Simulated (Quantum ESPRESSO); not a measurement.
# Lattice vibrations of SiC along high-symmetry lines

Moissanite 3C (SiC), cubic, space group F4̄3m (No. 216), with a = 4.380 Å. The phonons were computed with PBE in Quantum ESPRESSO from force constants that density-functional perturbation theory gave on 4 × 4 × 4 wavevectors (a plane-wave cutoff of 1225 eV and 12 × 12 × 12 k-points), at the computed lattice constants. Acoustic and optical branches have colours of their own. The density of states beside it is slightly smoothed.

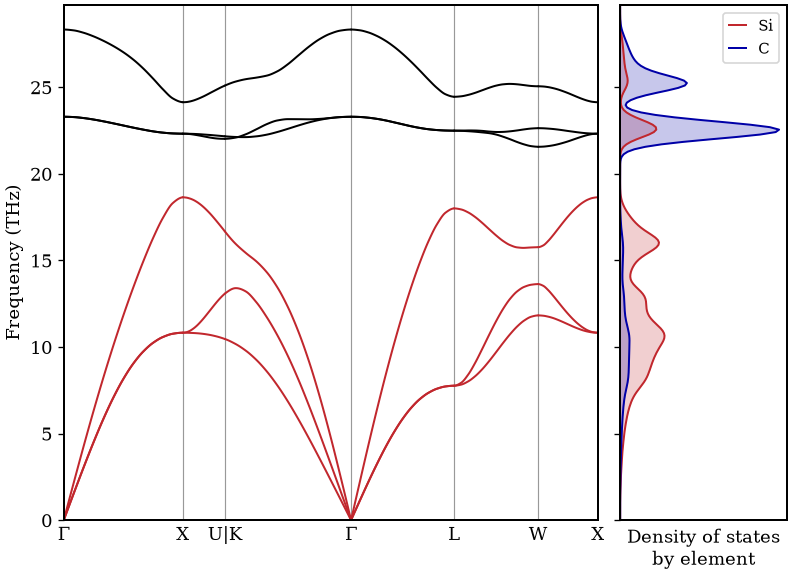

On the lines shown the spectrum ends at 28.33 THz, at Γ. A gap from 18.64 to 21.56 THz parts the acoustic from the optical branches. Si has most of the kinetic energy under the gap (about 85 %), C over it (about 85 %). The slopes of the acoustic branches next to Γ give speeds of sound towards X of 8.1 km/s for the two transverse waves and 11.3 km/s for the longitudinal one. Along Γ–X, for example, the two lowest branches coincide: they are the transverse acoustic pair, which reaches 10.83 THz at X. With these modes the heat capacity at 300 K is 55 % of the Dulong–Petit value.

| point | frequencies (THz) |
| --- | --- |
| Γ | 0.00 (3×), 23.29 (2×), 28.33 |
| X | 10.83 (2×), 18.64, 22.32 (2×), 24.13 |
| U, K | 10.46, 13.08, 16.68, 22.02, 22.17, 25.09 |
| L | 7.76 (2×), 18.00, 22.49 (2×), 24.45 |
| W | 11.82, 13.63, 15.76, 21.56, 22.63, 25.05 |

Wall times in the study that this comes from, which may hold more runs than are used here (PBE, SiC, 2 atoms, k-mesh 12×12×12, cutoff 90 Ry), on shared hosts:

| program | run | q-mesh | hardware | wall time |
| --- | --- | --- | --- | --- |
| Quantum ESPRESSO's pw.x | SCF | – | 4 MPI ranks of Arm Neoverse V1 | 9.1 s |
| Quantum ESPRESSO's ph.x | phonons by linear response | 4×4×4 | 4 MPI ranks of Arm Neoverse V1 | 46 min |
| Quantum ESPRESSO's matdyn.x | phonon dispersion | 4×4×4 | 1 thread of Arm Neoverse V1 | 0.47 s |

Each time is that of one step. Some steps read the files of earlier runs, which need not all be listed here.

[This study's Quantum ESPRESSO runs used version 7.5.]
